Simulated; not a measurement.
Single-point calculation, with input and output: CH5ClGaN (charge +3)

- system: CH5ClGaN, charge +3, multiplicity 2
- method: UKS B2GP-PLYP/6-31G*

Some settings of this run were made unusual or wrong on purpose. The geometry comes from this level: PBE0-D4/def2-TZVP. Figures and captions count atoms from 1; the log counts them from 0 in places.

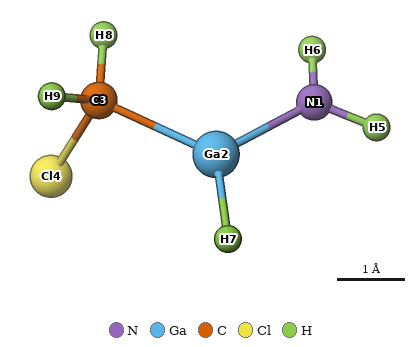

**Figure 1.** The structure (ball-and-stick view, seen at a tilt; atoms are numbered from 1 in the order of the input). Sticks mark near contacts.

Input file:
```yaml
crystal:
  periodic: [false, false, false]
  atoms:
    - {symbol: N, position_ang: [0.175460, 1.608053, -0.825528]}
    - {symbol: Ga, position_ang: [0.753599, -0.012271, -0.254536]}
    - {symbol: C, position_ang: [-0.464846, -1.016531, 0.938706]}
    - {symbol: Cl, position_ang: [-1.178056, -2.289340, -0.116663]}
    - {symbol: H, position_ang: [0.660848, 2.166126, -1.506880]}
    - {symbol: H, position_ang: [-0.719880, 2.001812, -0.591198]}
    - {symbol: H, position_ang: [2.128453, -0.546259, -0.754309]}
    - {symbol: H, position_ang: [-1.292985, -0.427647, 1.329834]}
    - {symbol: H, position_ang: [0.026008, -1.530243, 1.763374]}
basis:
  gaussian: {orbitals: "6-31G*"}
total_charge: 3
magnetization: {spin_polarized: true, initial_magnetization: 1}
hamiltonian: {xc: {name: B2GP-PLYP}}
output: {forces: true}
```

Run on 4 threads of AMD EPYC, 15 GiB of memory available, shared host.

Launch command:
```bash
dft run in.yaml --threads 4 --pin off --events-out ev --progress --plain --max-ram 10444MiB
```

Log:
```
Functional definition: B2GP-PLYP
  name "B2GP-PLYP"
  cite "Karton, Tarnopolsky, Lamère, Schatz & Martin, J. Phys. Chem. A 112, 12868 (2008) doi:10.1021/jp801805p"
  cite "Becke, Phys. Rev. A 38, 3098 (1988) doi:10.1103/PhysRevA.38.3098"
  cite "Lee, Yang & Parr, Phys. Rev. B 37, 785 (1988) doi:10.1103/PhysRevB.37.785"
  parameter a = 0.65
  parameter c = 0.36
  exchange = (1 - a)*b88_x + a*exact_x
  correlation = (1 - c)*lyp_c + c*(mp2_os + mp2_ss)
918 factors; integrals over basis functions are off by at most 5.9e-4 eV
mean field evaluation 1: about -67396.7854 eV, gradient 6.6e1 eV
mean field evaluation 2: about -67396.8611 eV, gradient 6.6e1 eV
mean field evaluation 4: about -67412.3887 eV, gradient 3.3e1 eV
mean field evaluation 8: about -67424.6638 eV, gradient 5.3e0 eV
mean field evaluation 16: about -67426.2617 eV, gradient 1.7e-1 eV
mean field evaluation 32: about -67426.3157 eV, gradient 2.0e-2 eV
mean field evaluation 64: about -67426.3755 eV, gradient 2.3e-3 eV
mean field evaluation 96: about -67426.2902 eV, gradient 1.0e-1 eV
mean field evaluation 128: about -67404.8844 eV, gradient 3.4e1 eV
mean field evaluation 160: about -67415.3449 eV, gradient 1.2e1 eV
mean field -67426.37545689 eV, -2477.8735948018 hartree, gradient 5.1e-6 eV, S^2 1.800671; 7 other end points of the search recorded, 0 dependent functions left out
16 core orbitals not correlated: weight in the atoms' cores, before any rotation towards them, 1.000 or more for the frozen orbitals, at most 0.000 for the correlated occupied ones
reference -67426.37558187 eV, -2477.8735993948 hartree; 16, 15 occupied and 62, 63 virtual orbitals, 918 factors
second order -18.55676038 eV of doubles, -0.00000000 eV of singles
the calculation of the forces begins
Total energy: -67433.05601560 eV, -2478.1191008064 hartree
Atom 0 at     0.175460     1.608053    -0.825528 Å, force    -0.822978     1.362668    -0.587495 eV/Å
Atom 1 at     0.753599    -0.012271    -0.254536 Å, force     1.385533    -0.127201     0.448499 eV/Å
Atom 2 at    -0.464846    -1.016531     0.938706 Å, force    -1.512516    -2.989922    -0.434762 eV/Å
Atom 3 at    -1.178056    -2.289340    -0.116663 Å, force    -0.151208     0.024813     0.863733 eV/Å
Atom 4 at     0.660848     2.166126    -1.506880 Å, force     0.734037     1.129993    -0.968974 eV/Å
Atom 5 at    -0.719880     2.001812    -0.591198 Å, force    -1.134385     0.989238     0.241936 eV/Å
Atom 6 at     2.128453    -0.546259    -0.754309 Å, force     1.360872    -0.957889    -0.238476 eV/Å
Atom 7 at    -1.292985    -0.427647     1.329834 Å, force    -0.562784     0.933353     0.121589 eV/Å
Atom 8 at     0.026008    -1.530243     1.763374 Å, force     0.703429    -0.365053     0.553950 eV/Å
Dipole moment:    -0.261020     0.463226     0.010989 e Å
```

What the run reported:

```json
{"quantity": "outcome", "value": "converged"}
{"quantity": "total energy", "value": "−67433.0560 eV"}
{"quantity": "mean-field energy", "value": "−67426.3756 eV"}
{"quantity": "⟨S²⟩", "value": "1.801"}
{"quantity": "SCF solution under orbital rotations", "value": "stable"}
{"quantity": "largest force (length of the vector)", "value": "3.379 eV/Å"}
{"quantity": "wall time", "value": "9 s (CPU time 32 s)"}
{"quantity": "peak memory", "value": "0.45 GiB"}
```

What went wrong:

This input holds a deliberate fault: charge. The run converged all the same; its numbers are those of the faulty input and shouldn't be used. ⟨S²⟩ is 1.80 against 0.75 for a pure state: the solution is spin-contaminated.
